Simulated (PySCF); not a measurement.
# PbO (SMILES [O][Pb]) at BLYP/def2-TZVP (core potential)

What is the vertical ionisation energy of PbO at BLYP/def2-TZVP (core potential)? Input form: a Python script.

Program for the calculation: PySCF 2.14.0.

1 further run of the same task is left out (set aside as unsound or not needed). Runs told in other sessions of the task aren't counted.

## (1) The structure to begin with

PbO has 2 atoms, charge 0, and is taken as a singlet. SMILES: `[O][Pb]`. Geometry: the measured bond length.

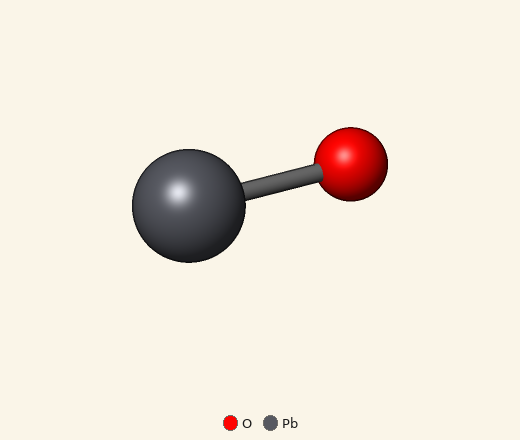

The structure, seen from a chosen angle (oxygen red, lead dark grey).

## (2) A single-point energy at BLYP/def2-TZVP (core potential)

Input file job.py:

```python
from pyscf import gto, dft

system = gto.Mole()
system.atom = [
    ('O', (0.000000, 0.000000, 0.000000)),
    ('Pb', (0.000000, 0.000000, 1.921813)),
]
system.basis = 'def2-tzvp'
system.spin = 0
system.max_memory = 1860
system.charge = 0
system.ecp = {'Pb': 'def2-svp'}
system.verbose = 4
system.build()

calc0 = dft.RKS(system, xc='blyp')
calc0.conv_tol = 1e-10
calc0.grids.level = 5
calc0.kernel()
if not calc0.converged:
    calc0 = calc0.newton().run(calc0.mo_coeff, calc0.mo_occ)

e_final = calc0.e_tot
print(f'total energy: {e_final:.8f} hartree')
```

On the command line:

```bash
$ OMP_NUM_THREADS=1 python job.py
```

The program printed:

```text
PySCF version 2.14.0

[INPUT] num. atoms = 2
[INPUT] num. electrons = 30
[INPUT] charge = 0
[INPUT] spin (= nelec alpha-beta = 2S) = 0
[INPUT] symmetry False subgroup None
[INPUT] Mole.unit = angstrom
[INPUT] Symbol           X                Y                Z      unit          X                Y                Z       unit  Magmom
[INPUT]  1 O      0.000000000000   0.000000000000   0.000000000000 AA    0.000000000000   0.000000000000   0.000000000000 Bohr   0.0
[INPUT]  2 Pb     0.000000000000   0.000000000000   1.921813000000 AA    0.000000000000   0.000000000000   3.631700232629 Bohr   0.0

nuclear repulsion = 48.4621496066058
number of shells = 27
number of NR pGTOs = 137
number of NR cGTOs = 81
basis = def2-tzvp
ecp = {'Pb': 'def2-svp'}

******** <class 'pyscf.dft.rks.RKS'> ********
method = RKS
initial guess = minao
damping factor = 0
level_shift factor = 0
DIIS = <class 'pyscf.scf.diis.CDIIS'>
diis_start_cycle = 1
diis_space = 8
diis_damp = 0
SCF conv_tol = 1e-10
SCF conv_tol_grad = None
SCF max_cycles = 50
direct_scf = True
direct_scf_tol = 1e-13
XC library pyscf.dft.libxc version 7.0.0
    S. Lehtola, C. Steigemann, M. J.T. Oliveira, and M. A.L. Marques.,  SoftwareX 7, 1–5 (2018)
XC functionals = blyp
    A. D. Becke.,  Phys. Rev. A 38, 3098 (1988)
    C. Lee, W. Yang, and R. G. Parr.,  Phys. Rev. B 37, 785 (1988)
    B. Miehlich, A. Savin, H. Stoll, and H. Preuss.,  Chem. Phys. Lett. 157, 200 (1989)
radial grids:
    Treutler-Ahlrichs [JCP 102, 346 (1995); DOI:10.1063/1.469408] (M4) radial grids

becke partition: Becke, JCP 88, 2547 (1988); DOI:10.1063/1.454033
pruning grids: <function nwchem_prune>
grids dens level: 5
symmetrized grids: False
atomic radii adjust function: <function treutler_atomic_radii_adjust>
small_rho_cutoff = 0
Set gradient conv threshold to 1e-05
Initial guess from minao.
tot grids = 92032
init E= -236.283251355827
  HOMO = -0.738084712150637  LUMO = -0.598154179305981  gap/eV = 3.80770
cycle= 1 E= -267.38879961682  delta_E= -31.1  |g|= 1.92  |ddm|= 10.2
  HOMO = -0.027679754328684  LUMO = 0.0492527620880074  gap/eV = 2.09344
cycle= 2 E= -264.249576486426  delta_E= 3.14  |g|= 3.88  |ddm|= 6.47
  HOMO = -0.305739846467201  LUMO = -0.0842640403800528  gap/eV = 6.02666
cycle= 3 E= -266.923111896354  delta_E= -2.67  |g|= 2.35  |ddm|= 3.55
  HOMO = -0.272688549462881  LUMO = -0.103101055591148  gap/eV = 4.61471
cycle= 4 E= -267.901726066452  delta_E= -0.979  |g|= 0.852  |ddm|= 1.15
  HOMO = -0.224921976935967  LUMO = -0.113400643105886  gap/eV = 3.03465
cycle= 5 E= -268.093047397519  delta_E= -0.191  |g|= 0.168  |ddm|= 0.836
  HOMO = -0.222032297616397  LUMO = -0.103634035023668  gap/eV = 3.22178
cycle= 6 E= -268.098787127633  delta_E= -0.00574  |g|= 0.106  |ddm|= 0.251
  HOMO = -0.221225625293623  LUMO = -0.103963854262467  gap/eV = 3.19086
cycle= 7 E= -268.100109824668  delta_E= -0.00132  |g|= 0.0619  |ddm|= 0.044
  HOMO = -0.222658336472222  LUMO = -0.10531229615499  gap/eV = 3.19315
cycle= 8 E= -268.100274798173  delta_E= -0.000165  |g|= 0.0561  |ddm|= 0.0172
  HOMO = -0.222099668925816  LUMO = -0.105140729540169  gap/eV = 3.18261
cycle= 9 E= -268.100556011296  delta_E= -0.000281  |g|= 0.0437  |ddm|= 0.00725
  HOMO = -0.220883074730467  LUMO = -0.105028823033793  gap/eV = 3.15255
cycle= 10 E= -268.100965596705  delta_E= -0.00041  |g|= 0.0115  |ddm|= 0.0196
  HOMO = -0.22053162511311  LUMO = -0.105014742223073  gap/eV = 3.14337
cycle= 11 E= -268.100994785198  delta_E= -2.92e-05  |g|= 0.000764  |ddm|= 0.00712
  HOMO = -0.220580606732385  LUMO = -0.105036964077291  gap/eV = 3.14410
cycle= 12 E= -268.100994909595  delta_E= -1.24e-07  |g|= 1.97e-05  |ddm|= 0.000431
  HOMO = -0.220580664461966  LUMO = -0.105036849252367  gap/eV = 3.14411
cycle= 13 E= -268.10099490971  delta_E= -1.15e-10  |g|= 6.75e-07  |ddm|= 2.34e-05
  HOMO = -0.22058065185867  LUMO = -0.1050368349767  gap/eV = 3.14411
cycle= 14 E= -268.100994909709  delta_E= 5.68e-13  |g|= 1.04e-07  |ddm|= 9.27e-07
  HOMO = -0.220580626356864  LUMO = -0.105036834764246  gap/eV = 3.14411
Extra cycle  E= -268.100994909709  delta_E= -5.68e-14  |g|= 7.95e-07  |ddm|= 5.24e-07
converged SCF energy = -268.100994909709
total energy: -268.10099491 hartree
```

Run time: 8.1 s. Hardware: 1 thread of Arm Neoverse V1, shared host; peak memory 0.37 GiB.

## (3) The doublet cation, same level

Input file run.py:

```python
from pyscf import gto, dft

system = gto.M(
    atom='''
O      0.000000     0.000000     0.000000
Pb     0.000000     0.000000     1.921813
''',
    max_memory=1860,
    charge=1,
    basis='def2-tzvp',
    verbose=4,
    ecp={'Pb': 'def2-svp'},
    spin=1,
)

myscf = dft.UKS(system, xc='blyp')
myscf.grids.level = 5
myscf.conv_tol = 1e-10
myscf.kernel()
if not myscf.converged:
    myscf = myscf.newton().run(myscf.mo_coeff, myscf.mo_occ)

etot = myscf.e_tot
print('Final energy', etot)
```

On the command line:

```bash
$ OMP_NUM_THREADS=1 python run.py
```

The program printed:

```text
PySCF version 2.14.0

[INPUT] num. atoms = 2
[INPUT] num. electrons = 29
[INPUT] charge = 1
[INPUT] spin (= nelec alpha-beta = 2S) = 1
[INPUT] symmetry False subgroup None
[INPUT] Mole.unit = angstrom
[INPUT] Symbol           X                Y                Z      unit          X                Y                Z       unit  Magmom
[INPUT]  1 O      0.000000000000   0.000000000000   0.000000000000 AA    0.000000000000   0.000000000000   0.000000000000 Bohr   0.0
[INPUT]  2 Pb     0.000000000000   0.000000000000   1.921813000000 AA    0.000000000000   0.000000000000   3.631700232629 Bohr   0.0

nuclear repulsion = 48.4621496066058
number of shells = 27
number of NR pGTOs = 137
number of NR cGTOs = 81
basis = def2-tzvp
ecp = {'Pb': 'def2-svp'}

******** <class 'pyscf.dft.uks.UKS'> ********
method = UKS
initial guess = minao
damping factor = 0
level_shift factor = 0
DIIS = <class 'pyscf.scf.diis.CDIIS'>
diis_start_cycle = 1
diis_space = 8
diis_damp = 0
SCF conv_tol = 1e-10
SCF conv_tol_grad = None
SCF max_cycles = 50
direct_scf = True
direct_scf_tol = 1e-13
number electrons alpha = 15  beta = 14
XC library pyscf.dft.libxc version 7.0.0
    S. Lehtola, C. Steigemann, M. J.T. Oliveira, and M. A.L. Marques.,  SoftwareX 7, 1–5 (2018)
XC functionals = blyp
    A. D. Becke.,  Phys. Rev. A 38, 3098 (1988)
    C. Lee, W. Yang, and R. G. Parr.,  Phys. Rev. B 37, 785 (1988)
    B. Miehlich, A. Savin, H. Stoll, and H. Preuss.,  Chem. Phys. Lett. 157, 200 (1989)
radial grids:
    Treutler-Ahlrichs [JCP 102, 346 (1995); DOI:10.1063/1.469408] (M4) radial grids

becke partition: Becke, JCP 88, 2547 (1988); DOI:10.1063/1.454033
pruning grids: <function nwchem_prune>
grids dens level: 5
symmetrized grids: False
atomic radii adjust function: <function treutler_atomic_radii_adjust>
small_rho_cutoff = 0
Set gradient conv threshold to 1e-05
tot grids = 92032
init E= -236.283251355827
[... the frontier-level lines of each cycle are left out ...]



cycle= 1 E= -267.149627361195  delta_E= -30.9  |g|=  1.3  |ddm|= 7.25
cycle= 2 E= -266.406420410989  delta_E= 0.743  |g|=  1.9  |ddm|= 4.25
cycle= 3 E= -265.473619693376  delta_E= 0.933  |g|= 2.06  |ddm|= 2.53



cycle= 4 E= -267.741071063814  delta_E= -2.27  |g|= 0.145  |ddm|= 1.31
cycle= 5 E= -267.750800814032  delta_E= -0.00973  |g|= 0.0749  |ddm|= 0.243
cycle= 6 E= -267.752972802442  delta_E= -0.00217  |g|= 0.0365  |ddm|= 0.0662
cycle= 7 E= -267.753476373366  delta_E= -0.000504  |g|= 0.00626  |ddm|= 0.0304
cycle= 8 E= -267.753493574833  delta_E= -1.72e-05  |g|= 0.00111  |ddm|= 0.00561
cycle= 9 E= -267.753494358986  delta_E= -7.84e-07  |g|= 0.000271  |ddm|= 0.00134
cycle= 10 E= -267.753494403665  delta_E= -4.47e-08  |g|= 5.99e-05  |ddm|= 0.000332
cycle= 11 E= -267.753494405698  delta_E= -2.03e-09  |g|= 4.64e-05  |ddm|= 0.000105
cycle= 12 E= -267.753494406924  delta_E= -1.23e-09  |g|= 4.62e-06  |ddm|= 4.03e-05
cycle= 13 E= -267.753494406939  delta_E= -1.49e-11  |g|= 1.07e-06  |ddm|= 6.67e-06
Extra cycle  E= -267.753494406933  delta_E= 6.08e-12  |g|= 3.91e-06  |ddm|= 4.31e-06
converged SCF energy = -267.753494406933  <S^2> = 0.75709542  2S+1 = 2.0070829
Final energy -267.75349440693316
```

Wall time 12 s (1 thread of Arm Neoverse V1, shared host); peak memory 0.38 GiB.

## (4) Summary of results

At BLYP/def2-TZVP (core potential):

| quantity | value |
| --- | --- |
| singlet PbO: total energy | -268.10099 Eh |
| singlet PbO: dipole moment | 4.25 D |
| singlet PbO: HOMO energy | -6.00 eV |
| singlet PbO: LUMO energy | -2.86 eV |
| singlet PbO: HOMO–LUMO gap | 3.14 eV |
| doublet cation: total energy | -267.75349 Eh |
| doublet cation: HOMO energy (highest over α and β) | -13.41 eV |
| doublet cation: LUMO energy (lowest over α and β) | -12.96 eV |
| doublet cation: ⟨S²⟩ | 0.757 |
| vertical ionisation energy (to the doublet cation) | 9.456 eV |

The vertical ionisation energy comes to 9.46 eV (218 kcal/mol). −ε(HOMO) before ionisation, 6.00 eV, is 3.45 eV below this ionisation energy.
